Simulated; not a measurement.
## Single-point calculation of C5 (charge +1)

- system: C5, charge +1, multiplicity 2
- method: UKS PBE0-D4/def2-TZVP

The geometry comes from this level: PBE-D4/def2-SVP.

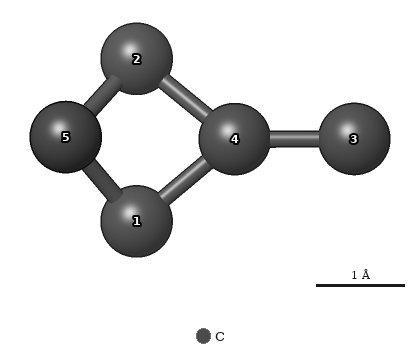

Fig. 1: The structure (ball-and-stick view, seen on its broad side; atoms are numbered from 1 in the order of the input). Bond lengths as drawn: C–C 1.37 to 1.48 Å.

### Input
```yaml
crystal:
  periodic: [false, false, false]
  atoms:
    - {symbol: C, position_ang: [-0.357988, 0.309129, -1.007596]}
    - {symbol: C, position_ang: [-0.241892, -1.052159, 0.270067]}
    - {symbol: C, position_ang: [0.319668, 1.322377, 1.380720]}
    - {symbol: C, position_ang: [0.085019, 0.385872, 0.403175]}
    - {symbol: C, position_ang: [0.195183, -0.965219, -1.046366]}
basis:
  gaussian: {orbitals: def2-TZVP, initial_orbitals: start.molden}
total_charge: 1
magnetization: {spin_polarized: true, initial_magnetization: 1}
hamiltonian: {xc: pbe0, dispersion: d4}
scf: {omitted_lower_state_checks: [starts]}
output: {orbitals: {seedname: orbitals}}
```

Machine: 4 threads of Arm Neoverse V2, 23 GiB of memory available, shared host.

Launched with:
```bash
dft run in.yaml --threads 4 --pin off --events-out ev --progress --plain --max-ram 3916MiB
```

### What the program printed
```
Functional definition: PBE0
  name "PBE0"
  cite "Adamo & Barone, J. Chem. Phys. 110, 6158 (1999) doi:10.1063/1.478522"
  cite "Perdew, Burke & Ernzerhof, Phys. Rev. Lett. 77, 3865 (1996) doi:10.1103/PhysRevLett.77.3865"
  parent pbe
  parameter a = 0.25
  parameter kappa = 0.804
  parameter beta = 0.06672455060314922
  exchange = (1 - a)*pbe_x(kappa = kappa, mu = beta*pi^2/3) + a*exact_x
  correlation = pbe_c(beta = beta)
these checks for a lower state are left out or cut short: starts
900 factors; their error is unknown
mean field evaluation 1: about -5154.1183 eV, gradient 7.5e1 eV
mean field evaluation 2: about -5156.7916 eV, gradient 2.4e0 eV
mean field evaluation 4: about -5156.9291 eV, gradient 3.3e-1 eV
mean field evaluation 8: about -5156.9449 eV, gradient 7.5e-3 eV
mean field evaluation 16: about -5156.9449 eV, gradient 6.6e-6 eV
mean field -5156.94490006 eV, -189.5142295744 hartree, gradient 6.6e-6 eV, S^2 1.354707; 0 other end points of the search recorded, 0 dependent functions left out
reference -5156.94492943 eV, -189.5142306538 hartree; 15, 14 occupied and 140, 141 virtual orbitals, 900 factors
Total energy: -5157.02488915 eV, -189.5171691193 hartree
Checks for a lower state left out: starts
```

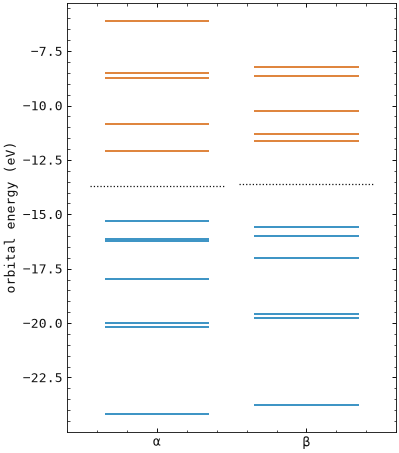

Fig. 2: Orbital energies near the frontier for α and β spins; the dotted line parts filled from empty levels, and levels within 0.02 eV of each other stand side by side. α: highest filled −15.32 eV, lowest empty −12.10 eV, 3.22 eV apart; β: highest filled −15.58 eV, lowest empty −11.62 eV, 3.96 eV apart.

### Key numbers

```tsv
quantity	value
outcome	converged
total energy	−5157.0249 eV
mean-field energy	−5156.9449 eV
dispersion energy	−0.0800 eV
⟨S²⟩	1.355
SCF solution under orbital rotations	stable
HOMO (either spin)	−15.32 eV
LUMO (either spin)	−12.10 eV
wall time	4.5 s (CPU time 17 s)
peak memory	0.44 GiB
```

### Remarks

⟨S²⟩ is 1.35 against 0.75 for a pure state: the solution is spin-contaminated.
